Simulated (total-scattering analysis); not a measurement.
# Glassy 27SiO₂–23Al₂O₃–50Li₂O (mol %): G(r) peak by peak

The sample is glassy 27SiO₂–23Al₂O₃–50Li₂O (mol %) at 300 K, 599 atoms in a periodic box. The method: classical molecular dynamics, Morse and Coulomb pair potential with partial charges (Pedone, Malavasi, Menziani, Cormack and Segre, J. Phys. Chem. B 110, 11780 (2006)). The density is 2.46 g/cm³. All curves are averages over 8.0 ps. How it was made: 599 atoms placed at random at 2.34 g/cm³, melted at 3500 K for 8 ps, cooled at 200 K/ps. So fast a quench leaves no time for crystals.

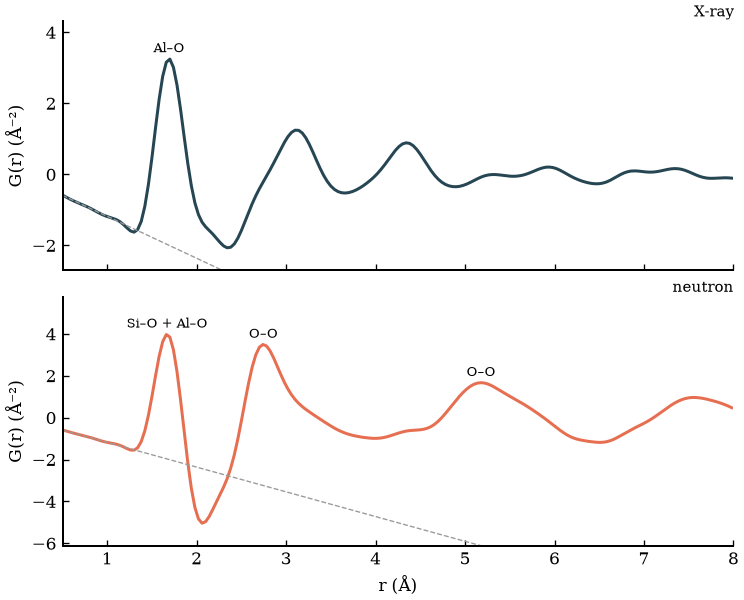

In the X-ray curve the peak at 1.69 Å comes mainly from Al–O pairs. In the neutron curve the peak at 1.67 Å comes mainly from Si–O and Al–O pairs together, that at 2.75 Å from O–O pairs and that at 5.18 Å from O–O pairs. Li–O has 12 % of the weight for X-rays at Q = 0 and −33 % for neutrons. The Li–O bonds show as a dip at 2.07 Å in the neutron curve, because Li scatters neutrons with a negative length. The dashed line is −4πρ₀r, with 0.0939 atoms per Å³; G(r) runs along it at small r, where there are no pairs. The curves include the broadening of a measurement up to Q = 18 Å⁻¹ with a Lorch window.

Values given without a source come from calculations.

Cost of the run (LAMMPS, dynamics of 19618 steps in all, Li174Al80Si46O299, 599 atoms): 64 s of wall time on 1 thread of Arm Neoverse V1, shared host.
